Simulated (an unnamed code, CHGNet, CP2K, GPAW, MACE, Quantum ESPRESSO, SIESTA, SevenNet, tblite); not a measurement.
**Other levels on BPO4 (I-4) (96 atoms)**

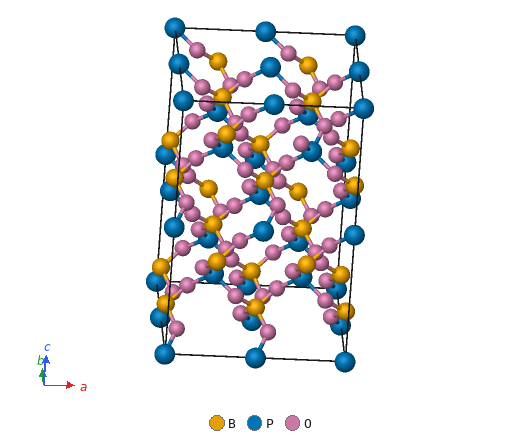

The cell (boron orange, phosphorus blue, oxygen pink). Bonds to atoms that aren't drawn are left out. Some periodic images of atoms are drawn too.

The cell holds 96 atoms: 16 B, 16 P and 64 O. Cell: a = 8.664 Å, b = 8.664 Å, c = 13.280 Å, α = 90.0°, β = 90.0°, γ = 90.0°. It derives from BPO4 (I-4), repeated 2×2×2. BPO4, space group I-4, structure from the Crystallography Open Database, 2 x 2 x 2 conventional cells; every coordinate displaced by a Gaussian of 0.01 Å. Then every atom was moved at random, 0.02 Å r.m.s. a Cartesian component.

Geometry: as built.

The reference, a calculation:

* method: Kohn-Sham DFT, PBE, SSSP efficiency 1.3.0 pseudopotentials, plane waves (Quantum ESPRESSO 7.5); sssp-pbe-1.3.0-efficiency, cutoffs 60/480 Ry, Γ point
* r.m.s. force component: 1.295 eV/Å
* longest force: 7.436 eV/Å
* pressure: 9.621 GPa
* gap (highest filled to lowest empty level): 7.168 eV
* time: 2 min on 4 MPI ranks of Arm Neoverse V2, shared host
* CPU time: 8 min

Runs, in no order:
A. tblite IPEA1-xTB: IPEA1-xTB tight binding, diagonalisation
B. CP2K PBE, DZVP-MOLOPT-SR, 600/50 Ry, OT CG: Kohn-Sham DFT, PBE, GTH-PBE pseudopotentials, Gaussian and plane waves, DZVP-MOLOPT-SR-GTH, orbital transformation
C. tblite GFN1-xTB: GFN1-xTB tight binding, diagonalisation
D. SIESTA PBE, SZ, shift 0.01 Ry, mesh 500 Ry: Kohn-Sham DFT, PBE, PseudoDojo 0.4.1 norm-conserving pseudopotentials (converted to PSML), numerical atomic orbitals (SZ), diagonalisation

The database entry behind the starting cell is an old determination (1934), so it need not match the best structure at ambient conditions.

**Question.** Rank the runs by how far their forces lie from the reference's, least first.

B, C, A, D.

```
                                          run  Δ force, r.m.s. (meV/Å)  share of r.m.s. force (%)
B. CP2K PBE, DZVP-MOLOPT-SR, 600/50 Ry, OT CG                      144                       11.1
                           C. tblite GFN1-xTB                      260                       20.1
                          A. tblite IPEA1-xTB                      489                       37.8
D. SIESTA PBE, SZ, shift 0.01 Ry, mesh 500 Ry                     2354                        182
```

Periodic xTB results under one method name differ between programs and library versions. The published positions, changed by the recipe (random displacements or longer bonds to H), lie far from the minimum at this level of theory. The electronic-structure runs sample only Γ, in a cell whose shortest periodic width is 9 Å.

[Logs are printed without paths, hosts, clocks, repeated set-up lines and the standing remarks that a program may print on its own settings, such as how far it seeks lower states.]

[Hosts, paths, dates, database ids (printed as entryN), source tags and the programs' standing remarks are cut or masked in the printed files.]
